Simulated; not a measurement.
LaNi₂As₂: band-structure calculation

LaNi₂As₂ (I4/mmm, 5 atoms in the cell), computed with DFT PBEsol, scalar-relativistic, plane waves, PAW, no spin polarisation.

The structure derives from a Materials Project entry. Figures and captions count atoms from 1; the log counts them from 0 in places.

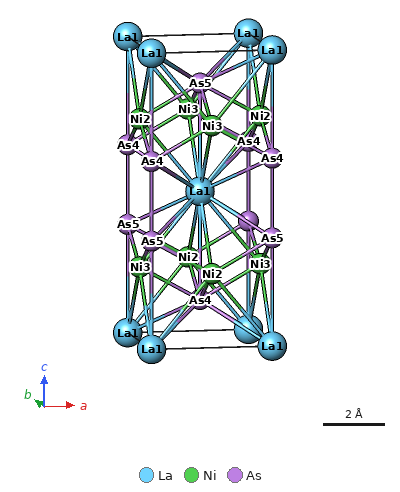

Fig. 1: The input geometry (ball-and-stick view of the cell 2 times as large as that of the calculation, set on its symmetry axes, seen slightly off an axis; atoms are numbered from 1 in the order of the input).

**Input**
```yaml
crystal:
  lattice:
    - [-2.048686052, 2.048686052, 4.9773145904]
    - [2.048686052, -2.048686052, 4.9773145904]
    - [2.048686052, 2.048686052, -4.9773145904]
  atoms:
    - { symbol: La, position: [0.0, 0.0, 0.0] }
    - { symbol: Ni, position: [0.25, 0.75, 0.5] }
    - { symbol: Ni, position: [0.75, 0.25, 0.5] }
    - { symbol: As, position: [0.6345340639, 0.6345340639, 0.0] }
    - { symbol: As, position: [0.3654659361, 0.3654659361, 0.0] }
basis:
  ecutwfc: 420
kpoints:
  mp_grid: { grid: [12, 12, 12] }
  band_path:
    path:
      - [[0.0, 0.0, 0.0], [0.0, 0.0, 0.5], [0.25, 0.25, 0.25], [0.0, 0.5, 0.0], [0.0, 0.0, 0.0], [0.5, 0.5, -0.5], [0.29235461, 0.70764539, -0.29235461]]
      - [[-0.29235461, 0.29235461, 0.29235461], [0.0, 0.0, 0.0]]
      - [[0.0, 0.0, 0.5], [-0.08470921, 0.08470921, 0.5]]
      - [[0.5, 0.5, -0.08470921], [0.5, 0.5, -0.5]]
    npoints: 14
hamiltonian:
  xc: pbesol
scf:
  occupations: { method: gaussian, width: 0.1 }
  n_extra_bands: 12
output:
  forces: true
  stress: true
  eigenvalues: true
  populations: true
  dos: { projected: true, de: 0.02, nscf_kmesh: { grid: [18, 18, 18] } }
  bader: true
  write_density: true
  write_potential: true
  elf: true
  volumetric_format: npy
```

Launch command:
```bash
dft run input.yaml --threads 2 --pin off --max-ram 5120MiB --backend cpu --events-out ev --progress --plain --runs-dir out
```

**Output**
```
La: projections on atomic orbitals take those of the free atom [Kr 4d10] 4f0 5s2 5p6 5d1 6s2, of charge +0.00 (hamiltonian.pseudopotentials.projection_atoms); the dataset's partial waves leave at most 1.9e-5 of an orbital's norm unspanned inside its sphere
scf.n_extra_bands = 12 over 39 filled bands (N_el = 77.0): the run solves 51 bands
Engine: dft, x86_64-unknown-linux-gnu
Pseudopotentials: kind: paw
Pseudopotential: La, paw, valence charge 11, recommended cutoff 420 eV (normal), La.paw
Pseudopotential: Ni, paw, valence charge 18, recommended cutoff 420 eV (normal), Ni.paw
Pseudopotential: As, paw, valence charge 15, recommended cutoff 420 eV (normal), As.paw
Functional definition: PBEsol
  exchange = pbesol_x
  correlation = pbesol_c
Crystal: 5 atoms, lattice volume = 83.561 Å³
Basis set: ecut = 420 eV, 1661 PW (Γ), exchange–correlation on 80×80×80 points (8 copies of the dense FFT grid, shifted against one another)
Bands: 51, of which v1, the nominal top of the filled ones, is band 39 counted from 1 (38 counted from 0)
Symmetry: 16 space group operations
Space group: I4/mmm (ITA 139), of the structure as read, at distance tolerance 4.4e-5 Å
k-points: 163 of 1728
Non-local potential: La, projectors of the file, l = 0: 3, l = 1: 2, l = 2: 2, l = 3: 3
Non-local potential: Ni, projectors of the file, l = 0: 3, l = 1: 2, l = 2: 3, l = 3: 1
Non-local potential: As, projectors of the file, l = 0: 2, l = 1: 2, l = 2: 3, l = 3: 1
PAW form: soft (Blöchl's): semilocal exchange-correlation on the pseudo side does not see the compensation charge
PAW frozen core: La, regenerated for the run's functional, and the local potential with it (the file was generated under x = pbe(κ = 0.804, μ = 0.2195149727645171), c = pbe(β = 0.06672455060314922))
PAW frozen core: Ni, regenerated for the run's functional, and the local potential with it (the file was generated under x = pbe(κ = 0.804, μ = 0.2195149727645171), c = pbe(β = 0.06672455060314922))
PAW frozen core: As, regenerated for the run's functional, and the local potential with it (the file was generated under x = pbe(κ = 0.804, μ = 0.2195149727645171), c = pbe(β = 0.06672455060314922))
PAW one-centre angular grid: La, 590 points (default); XC on 64 Gauss nodes
PAW one-centre angular grid: Ni, 590 points (default); XC on 64 Gauss nodes
PAW one-centre angular grid: As, 590 points (default); XC on 64 Gauss nodes
Initial density: superposition of atomic densities (neutral atoms: chi_scale 0, normalization atom), corrected by the library's trained network
Initial wavefunctions: pseudopotential atomic-orbital guess
Functional: x = pbesol(κ = 0.804, μ = 0.12345679012345678), c = pbesol(β = 0.046)
SCF iter   1: F=—  HF=-27401.690288 eV  |F-HF|=—  |Δ(HF+E_count)|=         —  Δρ=1.34e-2  dr2=9.17e-2  ethr=1.77e-3  ⟨swp⟩=5.7  Hψ=29017  notcnv=0
preconditioner: auto → Kerker (q_TF=auto, 2.691 Å⁻¹)  [metal: Δε(μ)=0.006 eV  Ē_g=8.228 eV  σ=0.100 eV  W_gap=0.04  n_scr=32 (ndim 8)  ℏωp=25.4 eV  f_vac=0.000  D(μ)=1.86/eV (n_scr^D=10)]
SCF iter   2: F=—  HF=-27401.676384 eV  |F-HF|=—  |Δ(HF+E_count)|=   1.39e-2  Δρ=2.82e-3  dr2=6.03e-3  ethr=1.19e-4  ⟨swp⟩=2.0  Hψ=16698  notcnv=0  defer=163
SCF iter   3: F=—  HF=-27401.675319 eV  |F-HF|=—  |Δ(HF+E_count)|=   1.07e-3  Δρ=1.02e-3  dr2=1.46e-3  ethr=7.83e-6  ⟨swp⟩=1.6  Hψ=8994  notcnv=0  defer=163
SCF iter   4: F=—  HF=-27401.674968 eV  |F-HF|=—  |Δ(HF+E_count)|=   3.51e-4  Δρ=3.67e-4  dr2=1.38e-4  ethr=1.90e-6  ⟨swp⟩=2.0  Hψ=10764  notcnv=0  defer=163
SCF iter   5: F=—  HF=-27401.674947 eV  |F-HF|=—  |Δ(HF+E_count)|=   2.05e-5  Δρ=1.25e-4  dr2=1.81e-5  ethr=1.79e-7  ⟨swp⟩=2.0  Hψ=12154  notcnv=0  defer=163
SCF iter   6: F=—  HF=-27401.674944 eV  |F-HF|=—  |Δ(HF+E_count)|=   2.96e-6  Δρ=4.76e-5  dr2=1.18e-6  ethr=2.35e-8  ⟨swp⟩=2.0  Hψ=13135  notcnv=0  defer=163
SCF iter   7: F=—  HF=-27401.674945 eV  |F-HF|=—  |Δ(HF+E_count)|=   5.05e-7  Δρ=1.18e-5  dr2=1.14e-7  ethr=1.53e-9  ⟨swp⟩=2.1  Hψ=11875  notcnv=0  defer=163
SCF iter   8: F=-27401.674945 eV  HF=-27401.674945 eV  |F-HF|=8.41e-9  |Δ(HF+E_count)|=   1.28e-8  Δρ=3.04e-6  dr2=1.00e-8  ethr=1.30e-10  ⟨swp⟩=13.1  Hψ=53902  notcnv=0
SCF 1 converged in 8 iterations: F = -27401.674945 eV  dr2 = 1.00e-8
  greatest PAW one-centre occupation: 1.001 electrons in one spin orbital (limit 2), on the Ni atom at site 2 (counted from 0), in its partial waves of l = 1
NSCF: frozen V_eff on 130 k-points
NSCF: frozen V_eff on 480 k-points
SCF converged after 8 iterations
Free energy (F): -27401.674945 eV
Harris-Foulkes:  -27401.674945 eV  (|F-HF|=8.41e-9)
Internal energy: -27401.665780 eV  (E = F + TS)
E sigma→0 (E₀):  -27401.670362 eV
Entropy (-TS):   -0.009165 eV (-1.833 meV/atom)
Fermi energy:    15.616722 eV
--- Per-component energies (eV) ---
  E_band       = -977.495159
  E_kinetic    = 975.660412
  E_local      = -12692.493179  (includes V_loc(G=0)·N_el)
  E_nonlocal   = 46.541332
  E_hartree    = 5947.383546
  E_xc         = -468.239532
  E_vxc        = -529.299697  (∫ρ·V_xc dr)
  E_paw        = -12117.494052  (= ΣΔE_a)
  E_vpaw       = -672.671734  (= ΣTr[D̂ρ^β])
  E_aug_tail   = 0.000929  (compensation charges beyond the density's cutoff)
  E_ewald      = -9095.522180
  E_core_change = 2.496945  (= ΣΔE_core)
  E_smearing   = -0.009165  (= −TS)
  E_closure    = 0.000000  (closes the sum)
  Σ components = -27401.674945   (vs F -27401.674945, Δ=0.00e0)
--- Forces (eV/Å), atoms counted from 1 ---
  atom   1  La     0.00000000     0.00000000     0.00000000
  atom   2  Ni    -0.00000000    -0.00000000    -0.00000000
  atom   3  Ni    -0.00000000    -0.00000000     0.00000000
  atom   4  As    -0.00000000    -0.00000000     0.00052611
  atom   5  As     0.00000000     0.00000000    -0.00052611
  max |Σ_I F_I| component: 4.12e-17 eV/Å
--- Stress (GPa, compression-positive) ---
        0.001179      -0.000000      -0.000000
       -0.000000       0.001179      -0.000000
       -0.000000      -0.000000      -0.004635
  P = ⅓ Tr σ = -0.0008 GPa (-0.008 kbar)
--- Band table (eV; the first three rows and the last of 163) ---
  k-point 0: bands = ["-87.2653", "-87.2625", "-47.8788", "-47.8750", "-47.8237", "-47.8237", "-47.8036", "-47.8036", "-20.4196", "-20.3845", "-20.3845", "-20.3692", "-20.3692", "-20.3673", "-20.3061", "-20.3057", "-20.2989", "-20.2948", "-16.7510", "-0.6673", "-0.4354", "-0.4354", "2.1576", "5.1553", "8.9314", "11.7651", "11.7651", "11.9633", "11.9633", "12.6910", "12.7122", "13.6956", "13.8848", "13.9960", "13.9960", "14.1234", "14.6147", "14.7316", "16.0537", "16.0537", "17.1941", "17.9310", "18.0186", "18.0983", "18.0983", "18.5324", "18.5324", "18.6010", "18.9160", "19.0396", "19.5375"]
  k-point 1: bands = ["-87.2652", "-87.2626", "-47.8787", "-47.8751", "-47.8238", "-47.8222", "-47.8051", "-47.8035", "-20.4196", "-20.3848", "-20.3846", "-20.3694", "-20.3692", "-20.3673", "-20.3060", "-20.3056", "-20.2989", "-20.2949", "-16.7468", "-0.6548", "-0.5219", "-0.4624", "2.3281", "5.1039", "9.0402", "11.4870", "11.6623", "11.7790", "12.0549", "12.7548", "12.7877", "13.6843", "13.8735", "13.9665", "13.9708", "14.0526", "14.6089", "14.7919", "15.6495", "16.3161", "17.4018", "17.9263", "18.0269", "18.0803", "18.0828", "18.2256", "18.5801", "18.6885", "18.8124", "19.7809", "19.7900"]
  k-point 2: bands = ["-87.2649", "-87.2628", "-47.8783", "-47.8754", "-47.8242", "-47.8182", "-47.8092", "-47.8031", "-20.4196", "-20.3856", "-20.3847", "-20.3696", "-20.3689", "-20.3671", "-20.3058", "-20.3051", "-20.2988", "-20.2952", "-16.7355", "-0.6946", "-0.6228", "-0.5353", "2.7177", "4.9894", "9.2447", "10.9878", "11.0049", "11.8276", "12.2391", "12.8672", "12.9639", "13.6703", "13.8050", "13.8854", "13.8984", "13.9131", "14.6331", "14.8659", "15.1889", "16.9104", "17.7571", "17.8591", "18.0217", "18.0218", "18.0248", "18.1155", "18.2748", "18.7752", "18.8381", "19.7600", "19.8882"]
  k-point 162: bands = ["-87.2653", "-87.2625", "-47.8789", "-47.8750", "-47.8237", "-47.8237", "-47.8036", "-47.8036", "-20.4206", "-20.3865", "-20.3865", "-20.3672", "-20.3672", "-20.3663", "-20.3075", "-20.3043", "-20.2971", "-20.2966", "-16.7481", "-0.9236", "-0.4393", "-0.4393", "3.2568", "3.8339", "10.3734", "11.6517", "11.6517", "11.9018", "11.9018", "12.3590", "12.7168", "12.8667", "14.1335", "14.3643", "14.3643", "14.7315", "15.1818", "15.6540", "16.0100", "17.4047", "17.4083", "17.4083", "17.6508", "17.6508", "17.7291", "17.9764", "18.2845", "18.3020", "18.3020", "18.4505", "19.3182"]
--- Löwdin populations: 5 sites ---
  site symbol       q [e]
     0     La     11.0680
     1     Ni     17.4945
     2     Ni     17.4945
     3     As     15.2292
     4     As     15.2292
  spilling = 0.006293 (of n_electrons = 77.000000)
--- Bader charges: 5 sites ---
  site symbol  charge [e]  shift [e]
     0     La      1.4100     0.0000
     1     Ni     -0.1356     0.0023
     2     Ni     -0.1356     0.0023
     3     As     -0.5694     0.0023
     4     As     -0.5694     0.0023
  estimated error of the sums over rays = 8.4e-4 e
```

**File bader_charges.tsv**
```
# site	symbol	x_ang	y_ang	z_ang	partial_charge_e	electrons	volume_ang3	relative_density_drop	shared_charge_e	partial_wave_shift_e
# quadrature_error_electrons = 8.4e-4
0	La	0.0000	0.0000	0.0000	1.40997	55.59003	20.72	-	1.40997	0.00000
1	Ni	2.0487	0.0000	2.4887	-0.13559	28.13559	12.84	-	-0.13559	0.00229
2	Ni	0.0000	2.0487	2.4887	-0.13557	28.13557	12.84	-	-0.13557	0.00229
3	As	0.0000	0.0000	6.3166	-0.56940	33.56940	18.58	-	-0.56940	0.00229
4	As	0.0000	0.0000	3.6381	-0.56941	33.56941	18.58	-	-0.56941	0.00229
```

**File populations.tsv**
```
# site	symbol	l	j	q
# orbitals = lowdin
# n_electrons = 77.000000
# spilling = 0.006293
# projection_atom_La: [Kr 4d10] 4f0 5s2 5p6 5d1 6s2
0	La	0_5S	-	1.953530
0	La	0_6S	-	0.463720
0	La	1_5P	-	5.969967
0	La	2_5D	-	2.433840
0	La	3_4F	-	0.246975
1	Ni	0_3S	-	1.991440
1	Ni	0_4S	-	0.538792
1	Ni	1_3P	-	5.995347
1	Ni	2_3D	-	8.968945
2	Ni	0_3S	-	1.991440
2	Ni	0_4S	-	0.538792
2	Ni	1_3P	-	5.995347
2	Ni	2_3D	-	8.968945
3	As	0_4S	-	1.595215
3	As	1_4P	-	3.635908
3	As	2_3D	-	9.998065
4	As	0_4S	-	1.595215
4	As	1_4P	-	3.635908
4	As	2_3D	-	9.998065
```

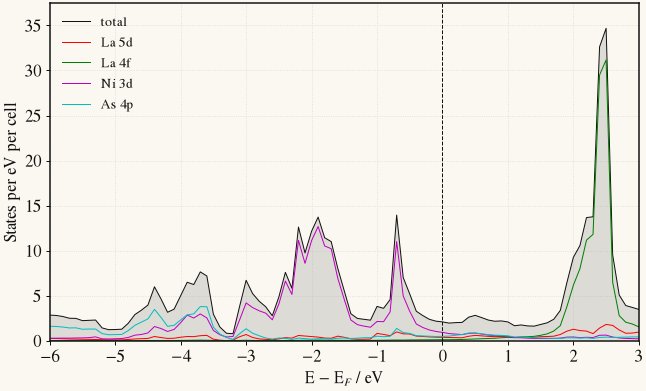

Fig. 2: Density of states (projected on Löwdin-orthogonalised atomic shells), with energies from the Fermi level. There are states at the Fermi level: a metal at this level of theory.

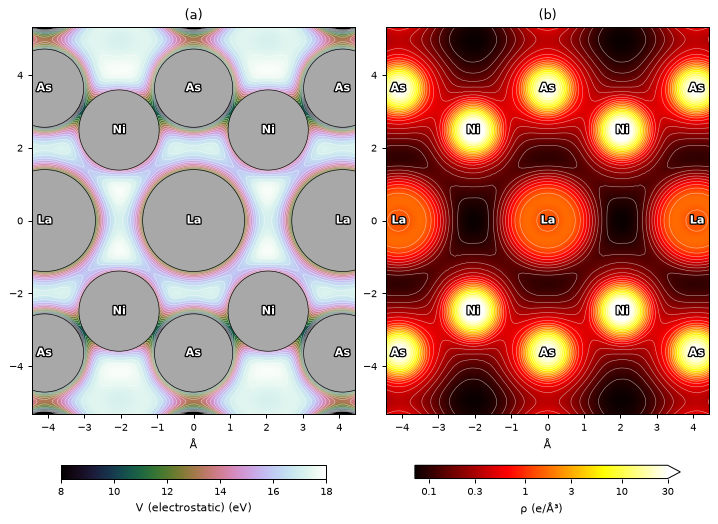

Fig. 3: (a) electrostatic potential energy of an electron; (b) valence pseudo-density on the (100) plane of the conventional cell. Grey discs, where drawn, cover atomic cores. The section cuts through La, Ni and As sites. Ni–As (2.35 Å): ρ is about 0.49 e/Å³ halfway. La–Ni (3.22 Å): ρ at the midpoint is about 0.15 e/Å³. La–As (3.64 Å): ρ is about 0.1 e/Å³ halfway. Away from the nuclei the density in this plane falls to 0.07 e/Å³ at its lowest. Outside the cores the potential energy rises away from the atoms and is highest about 1.6 Å from the nearest atoms; outside the discs it spans about 9 eV, and its zero is arbitrary. Core electrons are frozen (PAW), so the fields are smoothed inside the atomic spheres.

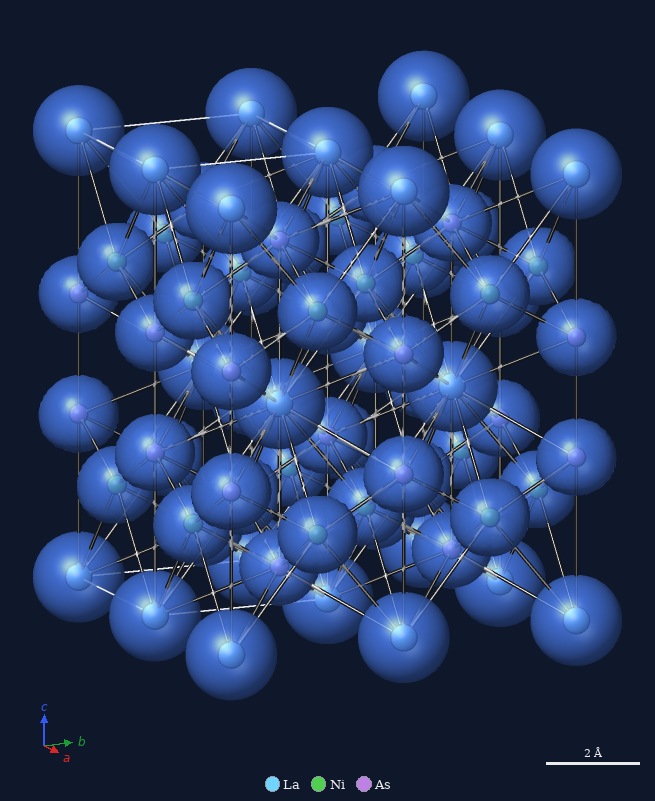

Fig. 4: Isosurface of the valence charge density (pseudo) at 0.8 e/Å³ (blue), seen slightly off an axis. Sticks mark near contacts. The outline is the cell set on symmetry axes. At this value the density breaks into separate islands; it holds about 75 % of the electrons treated as valence (semicore included). It is pinched off along the Ni–As (2.35 Å), As–As (2.68 Å), La–As (3.19 Å) and La–Ni (3.22 Å) contacts. On the grid the lowest density along these lines, outside the cores, is 0.49 e/Å³ (Ni–As, 2.35 Å), 0.36 e/Å³ (As–As, 2.68 Å), 0.16 e/Å³ (La–As, 3.19 Å) and 0.15 e/Å³ (La–Ni, 3.22 Å).

**Summary**

- outcome: converged
- space group (tolerance 0.01 Å): I4/mmm (139)
- electrons treated: 77
- free energy: −27401.6749 eV
- Fermi energy: 15.617 eV
- gap on the k-point mesh: none (metallic)
- pressure: 0.00 GPa
- largest force (length of the vector): 0.001 eV/Å
- hardware: 2 threads of AMD EPYC (Zen 3), 189 GiB of memory available, shared host
- wall time: 2.2 min (CPU time 4.4 min)
- peak memory: 1.4 GiB

**Notes**

The run has no spin polarisation, so a magnetic state may lie lower.
